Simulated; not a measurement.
# Run report: SrNbO$_{3}$, single-point calculation (part 1 of 2)

SrNbO$_{3}$ (slab, 20 atoms in the cell), computed with DFT PBEsol, scalar-relativistic, plane waves, PAW, no spin polarisation.

The structure derives from a Materials Project entry. Figures and captions count atoms from 1; the log counts them from 0 in places.

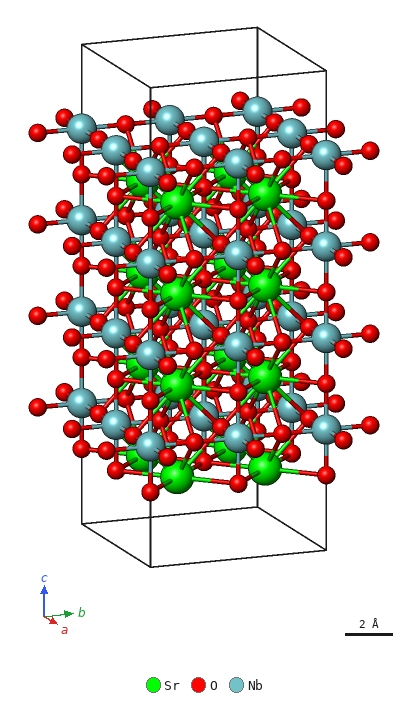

The structure as given in the input (ball-and-stick view of the 2 × 2 repeat of the cell, with the vacuum cut short, seen slightly off an axis; bonded neighbours outside the cell are drawn too).

Input file
```yaml
crystal:
  lattice:
    - [4.0180816391, 0.0, 0.0]
    - [0.0, 4.0180816391, 0.0]
    - [0.0, 0.0, 29.0632857368]
  atoms:
    - { symbol: Sr, position: [0.5, 0.5, 0.2580575393] }
    - { symbol: O, position: [0.0, 0.0, 0.2580575393] }
    - { symbol: Nb, position: [0.0, 0.0, 0.3271839566] }
    - { symbol: O, position: [0.5, 0.0, 0.3271839566] }
    - { symbol: O, position: [0.0, 0.5, 0.3271839566] }
    - { symbol: Sr, position: [0.5, 0.5, 0.396310374] }
    - { symbol: O, position: [0.0, 0.0, 0.396310374] }
    - { symbol: Nb, position: [0.0, 0.0, 0.4654367913] }
    - { symbol: O, position: [0.5, 0.0, 0.4654367913] }
    - { symbol: O, position: [0.0, 0.5, 0.4654367913] }
    - { symbol: Sr, position: [0.5, 0.5, 0.5345632087] }
    - { symbol: O, position: [0.0, 0.0, 0.5345632087] }
    - { symbol: Nb, position: [0.0, 0.0, 0.603689626] }
    - { symbol: O, position: [0.5, 0.0, 0.603689626] }
    - { symbol: O, position: [0.0, 0.5, 0.603689626] }
    - { symbol: Sr, position: [0.5, 0.5, 0.6728160434] }
    - { symbol: O, position: [0.0, 0.0, 0.6728160434] }
    - { symbol: Nb, position: [0.0, 0.0, 0.7419424607] }
    - { symbol: O, position: [0.5, 0.0, 0.7419424607] }
    - { symbol: O, position: [0.0, 0.5, 0.7419424607] }
basis:
  ecutwfc: 420
kpoints:
  mp_grid: { grid: [9, 9, 1] }
hamiltonian:
  xc: pbesol
scf:
  occupations: { method: gaussian, width: 0.1 }
output:
  forces: true
  stress: true
  eigenvalues: true
  write_density: true
  write_potential: true
  elf: true
  volumetric_format: npy
efield:
  axis: 3
  dipole_correction: true
```

Hardware: 2 threads of AMD EPYC (Zen 5), 32 GiB of memory available, shared host.

Command:
```bash
dft run input.yaml --threads 2 --pin off --max-ram 5120MiB --backend cpu --events-out ev --progress --plain --runs-dir out
```

Log
```
Engine: dft, x86_64-unknown-linux-gnu
Pseudopotentials: kind: paw
Pseudopotential: Sr, paw, valence charge 10, recommended cutoff 420 eV (normal), Sr.paw
Pseudopotential: O, paw, valence charge 6, recommended cutoff 420 eV (normal), O.paw
Pseudopotential: Nb, paw, valence charge 13, recommended cutoff 420 eV (normal), Nb.paw
Functional definition: PBEsol
  exchange = pbesol_x
  correlation = pbesol_c
Crystal: 20 atoms, lattice volume = 469.226 Å³
Basis set: ecut = 420 eV, 9209 PW (Γ), exchange–correlation on 54×54×400 points (8 copies of the dense FFT grid, shifted against one another)
Bands: 102, of which v1, the nominal top of the filled ones, is band 82 counted from 1 (81 counted from 0)
Symmetry: 8 space group operations
Space group: P4mm (ITA 99), of the structure as read, at distance tolerance 7.8e-5 Å
k-points: 15 of 81
Non-local potential: Sr, projectors of the file, l = 0: 3, l = 1: 2, l = 2: 2
Non-local potential: O, projectors of the file, l = 0: 2, l = 1: 2, l = 2: 1
Non-local potential: Nb, projectors of the file, l = 0: 3, l = 1: 2, l = 2: 2, l = 3: 1
PAW form: soft (Blöchl's): semilocal exchange-correlation on the pseudo side does not see the compensation charge
PAW frozen core: Sr, regenerated for the run's functional, and the local potential with it (the file was generated under x = pbe(κ = 0.804, μ = 0.2195149727645171), c = pbe(β = 0.06672455060314922))
PAW frozen core: O, regenerated for the run's functional, and the local potential with it (the file was generated under x = pbe(κ = 0.804, μ = 0.2195149727645171), c = pbe(β = 0.06672455060314922))
PAW frozen core: Nb, regenerated for the run's functional, and the local potential with it (the file was generated under x = pbe(κ = 0.804, μ = 0.2195149727645171), c = pbe(β = 0.06672455060314922))
PAW one-centre angular grid: Sr, 110 points (default); XC on 64 Gauss nodes
PAW one-centre angular grid: O, 110 points (default); XC on 64 Gauss nodes
PAW one-centre angular grid: Nb, 590 points (default); XC on 64 Gauss nodes
Initial density: superposition of atomic densities (neutral atoms: chi_scale 0, normalization atom), corrected by the library's trained network
Initial wavefunctions: pseudopotential atomic-orbital guess
Functional: x = pbesol(κ = 0.804, μ = 0.12345679012345678), c = pbesol(β = 0.046)
SCF iter   1: F=—  HF=-38706.063069 eV  |F-HF|=—  |Δ(HF+E_count)|=         —  Δρ=1.35e-2  dr2=3.87e0  ethr=1.77e-3  p=-0.100 e·Å  D=-3.86e-2 V/Å  ΔV_dip=1.12 eV  dr2_dipole=1.39e0  V_vac-E_F(+/−)=3.39/2.26 eV  ⟨swp⟩=12.9  Hψ=9507  notcnv=0  defer=1
efield: sawtooth ramp at fractional position 0.9500 (placed from the atoms, in the widest stretch of the axis that holds none; the zero of the levels goes with the place), width 0.1000; the density the first Hamiltonian is built on has a dipole p = -0.100 e·Å; the dipole correction subtracts the counter field D = -3.86e-2 V/Å, which shifts the + side's vacuum level by +1.12 eV against the − side's; the planar-averaged density in the ramp window peaks in size at 7.8e-5 e/Å³
preconditioner: auto → LDOS  [metal: Δε(μ)=0.021 eV  Ē_g=12.647 eV  σ=0.100 eV  W_gap=0.12  n_scr=100 (ndim 8)  ℏωp=19.1 eV  f_vac=0.417  D(μ)=8.63/eV (n_scr^D=52)  β→1.0]
SCF iter   2: F=—  HF=-38705.996423 eV  |F-HF|=—  |Δ(HF+E_count)|=   6.66e-2  Δρ=1.40e-2  dr2=7.75e-1  ethr=1.77e-3  p=-0.003 e·Å  D=-1.01e-3 V/Å  ΔV_dip=0.03 eV  dr2_dipole=2.78e-3  V_vac-E_F(+/−)=2.28/2.25 eV  ⟨swp⟩=2.7  Hψ=2599  notcnv=0  defer=166
SCF iter   3: F=—  HF=-38705.836558 eV  |F-HF|=—  |Δ(HF+E_count)|=   1.60e-1  Δρ=3.08e-3  dr2=1.34e-1  ethr=4.72e-4  p=-0.009 e·Å  D=-3.37e-3 V/Å  ΔV_dip=0.10 eV  dr2_dipole=3.97e-2  V_vac-E_F(+/−)=2.34/2.24 eV  ⟨swp⟩=2.7  Hψ=2473  notcnv=0  defer=166
SCF iter   4: F=—  HF=-38705.833345 eV  |F-HF|=—  |Δ(HF+E_count)|=   3.21e-3  Δρ=2.24e-3  dr2=3.97e-2  ethr=8.18e-5  p=-0.000 e·Å  D=-1.64e-4 V/Å  ΔV_dip=0.00 eV  dr2_dipole=5.59e-3  V_vac-E_F(+/−)=2.25/2.24 eV  ⟨swp⟩=2.0  Hψ=2676  notcnv=0  defer=158
SCF iter   5: F=—  HF=-38705.829129 eV  |F-HF|=—  |Δ(HF+E_count)|=   4.22e-3  Δρ=3.68e-4  dr2=1.82e-3  ethr=2.42e-5  p=0.005 e·Å  D=2.03e-3 V/Å  ΔV_dip=-0.06 eV  dr2_dipole=2.20e-6  V_vac-E_F(+/−)=2.19/2.24 eV  ⟨swp⟩=2.0  Hψ=2209  notcnv=0  defer=158
SCF iter   6: F=—  HF=-38705.829166 eV  |F-HF|=—  |Δ(HF+E_count)|=   3.70e-5  Δρ=1.90e-4  dr2=6.04e-4  ethr=1.11e-6  p=0.006 e·Å  D=2.21e-3 V/Å  ΔV_dip=-0.06 eV  dr2_dipole=7.61e-6  V_vac-E_F(+/−)=2.19/2.24 eV  ⟨swp⟩=2.0  Hψ=2007  notcnv=0  defer=158
SCF iter   7: F=—  HF=-38705.829200 eV  |F-HF|=—  |Δ(HF+E_count)|=   3.35e-5  Δρ=6.58e-5  dr2=5.99e-5  ethr=3.68e-7  p=0.006 e·Å  D=2.40e-3 V/Å  ΔV_dip=-0.07 eV  dr2_dipole=1.27e-5  V_vac-E_F(+/−)=2.19/2.25 eV  ⟨swp⟩=2.2  Hψ=1828  notcnv=0  defer=158
SCF iter   8: F=—  HF=-38705.828197 eV  |F-HF|=—  |Δ(HF+E_count)|=   1.00e-3  Δρ=2.16e-5  dr2=7.71e-6  ethr=3.65e-8  p=0.007 e·Å  D=2.59e-3 V/Å  ΔV_dip=-0.08 eV  dr2_dipole=3.75e-7  V_vac-E_F(+/−)=2.19/2.25 eV  ⟨swp⟩=2.2  Hψ=2385  notcnv=0  defer=157
SCF iter   9: F=—  HF=-38705.828203 eV  |F-HF|=—  |Δ(HF+E_count)|=   5.82e-6  Δρ=1.17e-5  dr2=3.29e-6  ethr=4.70e-9  p=0.007 e·Å  D=2.78e-3 V/Å  ΔV_dip=-0.08 eV  dr2_dipole=5.53e-7  V_vac-E_F(+/−)=2.19/2.26 eV  ⟨swp⟩=2.5  Hψ=1999  notcnv=0  defer=157
SCF iter  10: F=—  HF=-38705.828204 eV  |F-HF|=—  |Δ(HF+E_count)|=   1.06e-6  Δρ=7.72e-6  dr2=8.75e-7  ethr=2.01e-9  p=0.007 e·Å  D=2.86e-3 V/Å  ΔV_dip=-0.08 eV  dr2_dipole=1.57e-7  V_vac-E_F(+/−)=2.19/2.26 eV  ⟨swp⟩=2.5  Hψ=1800  notcnv=0  defer=157
SCF iter  11: F=—  HF=-38705.828204 eV  |F-HF|=—  |Δ(HF+E_count)|=   3.50e-7  Δρ=6.87e-6  dr2=3.27e-7  ethr=5.34e-10  p=0.008 e·Å  D=2.94e-3 V/Å  ΔV_dip=-0.09 eV  dr2_dipole=7.08e-8  V_vac-E_F(+/−)=2.19/2.27 eV  ⟨swp⟩=2.5  Hψ=2225  notcnv=0  defer=157
SCF iter  12: F=—  HF=-38705.828204 eV  |F-HF|=—  |Δ(HF+E_count)|=  1.24e-10  Δρ=4.75e-6  dr2=1.56e-7  ethr=1.99e-10  p=0.008 e·Å  D=2.96e-3 V/Å  ΔV_dip=-0.09 eV  dr2_dipole=3.11e-8  V_vac-E_F(+/−)=2.19/2.27 eV  ⟨swp⟩=2.3  Hψ=2298  notcnv=0  defer=157
SCF iter  13: F=-38705.828204 eV  HF=-38705.828204 eV  |F-HF|=1.53e-8  |Δ(HF+E_count)|=   2.35e-8  Δρ=1.66e-6  dr2=1.85e-8  ethr=6.10e-11  p=0.008 e·Å  D=2.98e-3 V/Å  ΔV_dip=-0.09 eV  dr2_dipole=5.98e-9  V_vac-E_F(+/−)=2.19/2.27 eV  ⟨swp⟩=23.9  Hψ=15559  notcnv=0
WARN: efield: at this solve's end the planar-averaged density reaches 1.83e-4 e/Å³ inside the ramp window [0.9156, 0.0844] (bound 1e-5 e/Å³); the window's nearer edge stands 5.05 Å from this solve's nearest atom along the axis. Its work functions, free energy, forces, stress, dipole, levels and responses can be off, and this figure does not tell by how much. The cell may have no vacuum along `efield.axis`. A short vacuum, a low `basis.ecutwfc` or `basis.ecutrho_ratio` and negative occupations (`scf.occupations.method`) can put density there. See the manual's quickstart, § The vacuum guard
SCF 1 converged in 13 iterations: F = -38705.828204 eV  dr2 = 1.85e-8
  greatest PAW one-centre occupation: 0.998 electrons in one spin orbital (limit 2), on the Nb atom at site 2 (counted from 0), in its partial waves of l = 0
```

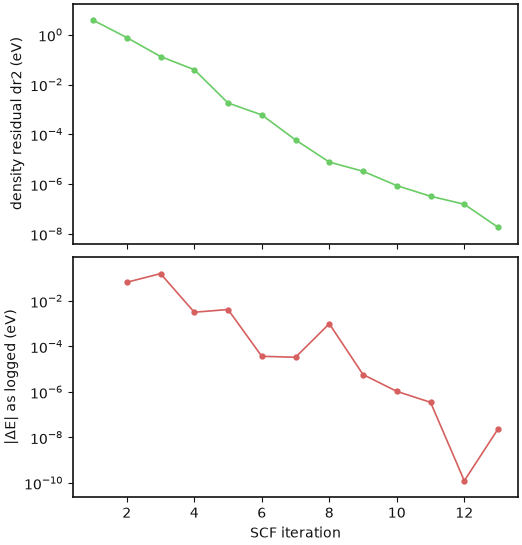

Convergence of the self-consistent field: density residual dr2 and size of the energy change against the SCF iteration. The residual falls at every step.

```
WARN: The output density's exchange-correlation potential varies sharply where the density is thin. Do not read a vacuum level from v_tot or v_xc, or from such a field of the output density. On a cell that repeats whose density bears no net charge and no dipole along the vacuum's axis use v_es (v_loc + v_h of the components); under efield.dipole_correction with no amplitude use v_es + v_field, which holds any external_charges[].barrier, or the levels of the report's work_function block, which leave it out; under a non-zero efield.amplitude the vacuum is tilted and has no level; on a cell that repeats and bears such a dipole with no correction it is tilted too, and efield.dipole_correction with no amplitude gives each side of its ramp a level where efield: is served; in a cell that repeats whose density bears a net charge (total_charge, or a fill off its count) it is curved and has none; of a slab under crystal.periodic whose density bears no net charge use v_es, which has a level on each side, short of where the two are joined; of another it falls or rises all the way out and has none; of a slab beside external_charges read slab_vacuum_level instead, which it has where they leave it neutral. The grid or the basis barely resolves most such structure, and the values can differ between equally converged runs; as a rule a tighter scf.convergence.dr2_threshold does not remove it. Where the density itself ripples (under the LDA too) a higher basis.ecutwfc lessens it. The files hold the spikes' plane waves up to the density's cutoff. Files: v_tot_of_output_density and the like, and their columns of v_z.tsv (output.write_potential); v_xc_of_output_density and the like, and their columns of v_comp_z.tsv (output.write_potential_components). Measured: with its Gaussian average of σ = 0.25 Å subtracted twice, the exchange-correlation potential is over 0.1 eV at 3909 of the grid points where the equally averaged density (valence and model cores) is under 1e-3 e/Å³, and 1.05 eV at the most among them, at an averaged density of 1.3e-6 e/Å³. The input density's (outcome.potential() and, of a run that writes arrays, v_tot and v_xc) is over 0.1 eV, so measured, at 3103 points of its own thin density, 1.05 eV at the most. See output.write_potential in the manual, Limitations
SCF converged after 13 iterations
Free energy (F): -38705.828204 eV
Harris-Foulkes:  -38705.828204 eV  (|F-HF|=1.53e-8)
Internal energy: -38705.783513 eV  (E = F + TS)
E sigma→0 (E₀):  -38705.805859 eV
Entropy (-TS):   -0.044691 eV (-2.235 meV/atom)
Fermi energy:    6.551839 eV
Dipole field:    D = 0.002911 V/Å  (p = 0.007548 e·Å, saw-weighted, corrected)
Work function:   Φ+ = 2.1878 eV   Φ− = 2.2669 eV (in doubt: plateau slope 2.8e-2 eV/Å)
Levels:          The Fermi level and band energies are counted from a zero that moves with the ramp; work functions are not
Vacuum region:   at the solve's end the planar-averaged density reaches 1.83e-4 e/Å³ inside the ramp window [0.9156, 0.0844] (bound 1e-5 e/Å³)
--- Per-component energies (eV) ---
  E_band       = -1785.687168
  E_kinetic    = 4658.782895
  E_local      = -157692.916743  (includes V_loc(G=0)·N_el)
  E_nonlocal   = 1864.477480
  E_hartree    = 76515.513142
  E_xc         = -2263.046155
  E_vxc        = -2623.624837  (∫ρ·V_xc dr)
  E_paw        = -24471.731594  (= ΣΔE_a)
  E_vpaw       = -1023.313670  (= ΣTr[D̂ρ^β])
  E_aug_tail   = 0.028948  (compensation charges beyond the density's cutoff)
  E_efield     = 0.000011  (sawtooth field / dipole correction)
  E_vefield    = -0.105242  (∫n·V_field dr)
  E_ewald      = 62681.392823
  E_core_change = 1.715680  (= ΣΔE_core)
  E_smearing   = -0.044691  (= −TS)
  E_closure    = -0.000000  (closes the sum)
  Σ components = -38705.828204   (vs F -38705.828204, Δ=0.00e0)
--- Forces (eV/Å), atoms counted from 1 ---
  atom   1  Sr     0.00000000    -0.00000000     0.82553638
  atom   2  O     -0.00000000    -0.00000000    -0.22985872
  atom   3  Nb    -0.00000000    -0.00000000    -0.81701780
  atom   4  O      0.00000000     0.00000000     0.10183740
  atom   5  O      0.00000000     0.00000000     0.10183740
  atom   6  Sr     0.00000000    -0.00000000     0.03935712
  atom   7  O     -0.00000000    -0.00000000    -0.08154385
  atom   8  Nb    -0.00000000     0.00000000    -0.21692432
  atom   9  O      0.00000000     0.00000000     0.01939091
  atom  10  O      0.00000000     0.00000000     0.01939091
  atom  11  Sr    -0.00000000     0.00000000    -0.00551125
  atom  12  O      0.00000000     0.00000000     0.31987439
  atom  13  Nb     0.00000000    -0.00000000     0.16709181
  atom  14  O     -0.00000000     0.00000000    -0.05650421
  atom  15  O     -0.00000000    -0.00000000    -0.05650421
  atom  16  Sr     0.00000000     0.00000000     0.64589549
  atom  17  O      0.00000000     0.00000000     0.77734486
  atom  18  Nb    -0.00000000     0.00000000    -1.94082985
  atom  19  O      0.00000000     0.00000000     0.19358149
  atom  20  O      0.00000000     0.00000000     0.19358149
  max |Σ_I F_I| component: 2.54e-5 eV/Å
```

Cost: the PBEsol single point behind this (20 atoms in its input) took 24 s on 2 threads of AMD EPYC 9R45 (Zen 5). The machine was shared, so the time is rough. The program was a development build.
